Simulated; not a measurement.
Geometry relaxation of LuVSe₂O (part 1 of 4)

LuVSe₂O (10 atoms in the cell), computed with DFT PBEsol+U, scalar-relativistic, plane waves, PAW, Ueff = 3 eV on V d, spin-polarised.

The structure derives from an entry of the Crystallography Open Database. It belongs to a series of runs on one base structure; here: La -> Lu on all its sites, cell and atoms relaxed. Figures and captions count atoms from 1; the log counts them from 0 in places.

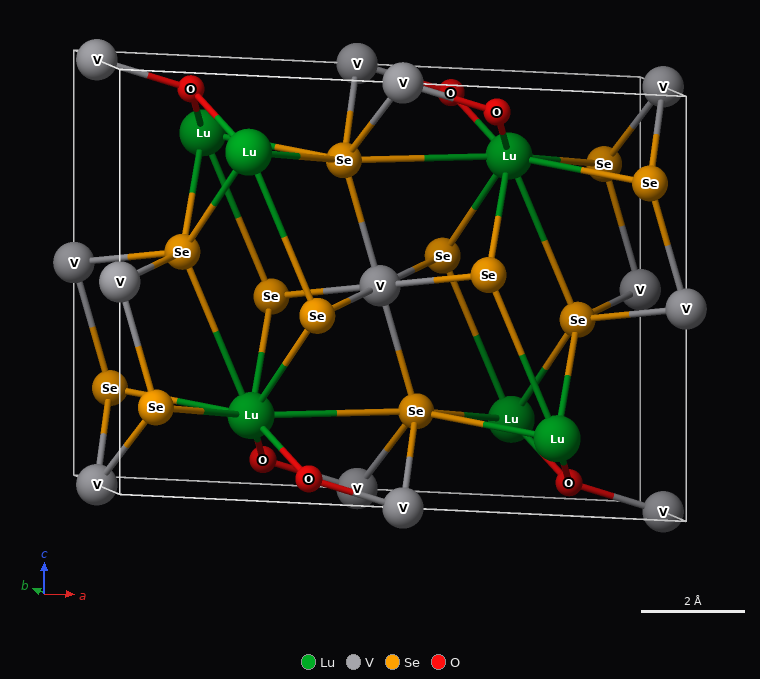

Figure 1. The structure as given in the input (ball-and-stick view of the cell 2 times as large as that of the calculation, set on its symmetry axes, seen slightly off an axis). An atom can appear more than once, as a periodic image.

**Summary**

- outcome: converged
- space group (tolerance 0.01 Å): C2/m (12)
- electrons treated: 152
- free energy: −57820.7801 eV
- Fermi energy: 13.193 eV
- gap on the k-point mesh: none (metallic)
- net moment of the cell: 4.02 μB
- integrated absolute moment: 5.03 μB
- pressure: 0.00 GPa
- final volume: 172.76 Å³
- largest force (length of the vector) at the end: 0.003 eV/Å
- final cell: a = 6.032 Å, b = 6.032 Å, c = 8.400 Å, α = 85.62°, β = 85.62°, γ = 34.55°
- hardware: 8 threads of Intel Xeon (Granite Rapids), 32 GiB of memory available, shared host
- wall time: 3.5 min (CPU time 27 min)
- peak memory: 3.7 GiB

**Notes**

The electronic state found may not be the lowest one.

**Input file**
```yaml
crystal:
  lattice:
    - [5.7349447923, -1.7981423657, 0.2219421777]
    - [5.7349447923, 1.7981423657, 0.2219421777]
    - [0.2927470137, 0.0, 8.3634017261]
  atoms:
    - { symbol: Lu, position: [0.2277276879, 0.2277276879, 0.180260488] }
    - { symbol: Lu, position: [0.7722723121, 0.7722723121, 0.819739512] }
    - { symbol: V, position: [0.5, 0.5, 0.0], spin: 1.73 }
    - { symbol: V, position: [0.0, 0.0, 0.5], spin: 2.17 }
    - { symbol: Se, position: [0.9362056203, 0.9362056203, 0.2088037977] }
    - { symbol: Se, position: [0.0637943797, 0.0637943797, 0.7911962023] }
    - { symbol: Se, position: [0.6511375098, 0.6511375098, 0.4423046381], spin: -0.12 }
    - { symbol: Se, position: [0.3488624902, 0.3488624902, 0.5576953619], spin: -0.12 }
    - { symbol: O, position: [0.6661508906, 0.6661508906, 0.0578302827] }
    - { symbol: O, position: [0.3338491094, 0.3338491094, 0.9421697173] }
basis:
  ecutwfc: 420
kpoints:
  mp_grid: { grid: [10, 10, 4] }
hamiltonian:
  xc: pbesol
  hubbard: { sites: [{ species: V, l: d, u_eff: 3.0 }] }
scf:
  occupations: { method: gaussian, width: 0.05 }
  lower_state_search: "off"
output:
  forces: true
  stress: true
  eigenvalues: true
  populations: true
magnetization:
  spin_polarized: true
relax:
  adjacent_minimum: "off"
  f_tol: 0.01
  max_steps: 50
  cell: { stress_tol: 0.1 }
```

Launch command:
```bash
dft run input.yaml --threads 8 --pin off --max-ram 14336MiB --backend cpu --events-out ev --progress --plain --runs-dir out
```

**What the program printed**
```
Lu: projections on atomic orbitals take those of the free atom [Kr 4d10] 4f14 5s2 5p6 5d1 6s2, of charge +0.00 (hamiltonian.pseudopotentials.projection_atoms); the dataset's partial waves leave at most 5.1e-5 of an orbital's norm unspanned inside its sphere
V: projections on atomic orbitals take those of the free atom [Ne] 3s2 3p6 3d3 4s2, of charge +0.00 (hamiltonian.pseudopotentials.projection_atoms); the dataset's partial waves leave at most 5.8e-7 of an orbital's norm unspanned inside its sphere
Se: projections on atomic orbitals take those of the free atom [Ar] 3d10 4s2 4p4, of charge +0.00 (hamiltonian.pseudopotentials.projection_atoms); the dataset's partial waves leave at most 2.3e-6 of an orbital's norm unspanned inside its sphere
O: projections on atomic orbitals take those of the free atom [He] 2s2 2p4, of charge +0.00 (hamiltonian.pseudopotentials.projection_atoms); the dataset's partial waves leave at most 1.9e-8 of an orbital's norm unspanned inside its sphere
Engine: dft, x86_64-unknown-linux-gnu
Pseudopotentials: kind: paw
Pseudopotential: Lu, paw, valence charge 25, recommended cutoff 420 eV (normal), Lu.paw
Pseudopotential: V, paw, valence charge 13, recommended cutoff 420 eV (normal), V.paw
Pseudopotential: Se, paw, valence charge 16, recommended cutoff 420 eV (normal), Se.paw
Pseudopotential: O, paw, valence charge 6, recommended cutoff 420 eV (normal), O.paw
Functional definition: PBEsol
  exchange = pbesol_x
  correlation = pbesol_c
Crystal: 10 atoms, lattice volume = 172.257 Å³
Basis set: ecut = 420 eV, 3339 PW (Γ), exchange–correlation on 90×90×120 points (8 copies of the dense FFT grid, shifted against one another)
Bands: 94, of which v1, the nominal top of the filled ones, is band 76 counted from 1 (75 counted from 0)
Symmetry: 4 space group operations
Space group: C2/m (ITA 12), of the structure as read, at distance tolerance 5.6e-5 Å
Magnetic group: BNS 12.58 (UNI 65), of the structure as read, at distance tolerance 5.6e-5 Å
k-points: 117 of 400
Non-local potential: Lu, projectors of the file, l = 0: 3, l = 1: 2, l = 2: 2, l = 3: 3
Non-local potential: V, projectors of the file, l = 0: 3, l = 1: 2, l = 2: 3, l = 3: 1
Non-local potential: Se, projectors of the file, l = 0: 2, l = 1: 2, l = 2: 3, l = 3: 1
Non-local potential: O, projectors of the file, l = 0: 2, l = 1: 2, l = 2: 1
PAW form: soft (Blöchl's): semilocal exchange-correlation on the pseudo side does not see the compensation charge
PAW frozen core: Lu, regenerated for the run's functional, and the local potential with it (the file was generated under x = pbe(κ = 0.804, μ = 0.2195149727645171), c = pbe(β = 0.06672455060314922))
PAW frozen core: V, regenerated for the run's functional, and the local potential with it (the file was generated under x = pbe(κ = 0.804, μ = 0.2195149727645171), c = pbe(β = 0.06672455060314922))
PAW frozen core: Se, regenerated for the run's functional, and the local potential with it (the file was generated under x = pbe(κ = 0.804, μ = 0.2195149727645171), c = pbe(β = 0.06672455060314922))
PAW frozen core: O, regenerated for the run's functional, and the local potential with it (the file was generated under x = pbe(κ = 0.804, μ = 0.2195149727645171), c = pbe(β = 0.06672455060314922))
PAW one-centre angular grid: Lu, 590 points (default); XC on 64 Gauss nodes
PAW one-centre angular grid: V, 590 points (default); XC on 64 Gauss nodes
PAW one-centre angular grid: Se, 590 points (default); XC on 64 Gauss nodes
PAW one-centre angular grid: O, 110 points (default); XC on 64 Gauss nodes
Initial density: superposition of atomic densities (chi_scale 0.1, normalization cell, long waves kept (reshape's long-wave potential 0.37 eV rms))
Starting moments: Σ|m| = 4.14 μB on 4 of 10 sites
Initial wavefunctions: pseudopotential atomic-orbital guess
Functional: x = pbesol(κ = 0.804, μ = 0.12345679012345678), c = pbesol(β = 0.046)
```
